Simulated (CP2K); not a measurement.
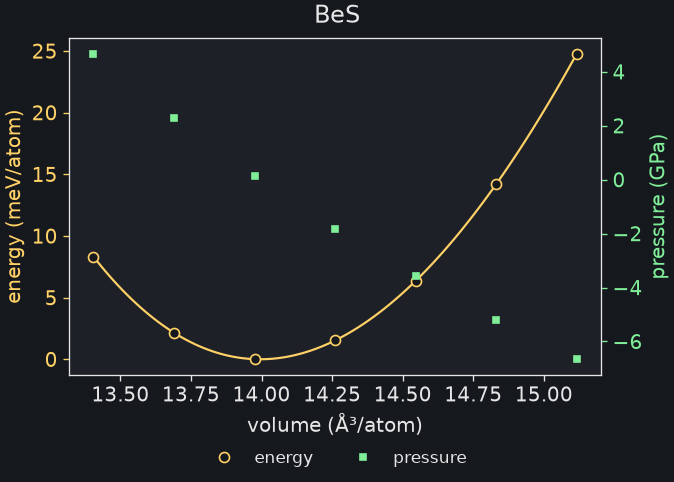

Plotted: energy and pressure against volume for BeS, space group F-43m (No. 216).

Cell as given: a = 3.429 Å, b = 3.429 Å, c = 3.429 Å, α = 60.00°, β = 60.00°, γ = 60.00°; 2 atoms.

Computed with CP2K 2026.2: DFT in Gaussian orbitals with a plane-wave density, no spin polarisation; energies at scaled volumes of the given cell, shape and fractions fixed, counted from the fit's minimum, third-order Birch-Murnaghan fit. Level: LDA.

k mesh 9×9×9; occupations Fermi–Dirac; smearing width 0.0259 eV; potentials GTH PADE with UZH TZVP basis; density cutoff 11560 eV; program settings ngrids 5, basis sets S TZVP-MOLOPT-PBE-GTH-q6, basis sets Be TZVP-MOLOPT-PBE-GTH-q4, cutoff ry 850 Ry, rel cutoff ry 60 Ry.

What equilibrium volume and bulk modulus follow from the curve?

A third-order Birch–Murnaghan fit gives V0 = 13.99 Å³/atom, B0 = 100 GPa and B′ = 3.8.

What does the pressure do across the range?

It falls from 4.67 GPa at volume 13.40 Å³/atom to −6.66 GPa at 15.12 Å³/atom, and changes sign near 14.00 Å³/atom.

The computed values:

```json
{"volume (Å³/atom)": "13.40", "energy (meV/atom)": "8.31", "pressure (GPa)": "4.67"}
{"volume (Å³/atom)": "13.69", "energy (meV/atom)": "2.15", "pressure (GPa)": "2.29"}
{"volume (Å³/atom)": "13.98", "energy (meV/atom)": "0.01", "pressure (GPa)": "0.14"}
{"volume (Å³/atom)": "14.26", "energy (meV/atom)": "1.53", "pressure (GPa)": "-1.82"}
{"volume (Å³/atom)": "14.55", "energy (meV/atom)": "6.36", "pressure (GPa)": "-3.59"}
{"volume (Å³/atom)": "14.83", "energy (meV/atom)": "14.20", "pressure (GPa)": "-5.20"}
{"volume (Å³/atom)": "15.12", "energy (meV/atom)": "24.78", "pressure (GPa)": "-6.66"}
```

Cost: the LDA equation of state behind this (2 atoms in its input) took 1.9 min of wall time on one thread of Intel Xeon Platinum 8488C (Sapphire Rapids). The host was shared with other jobs.
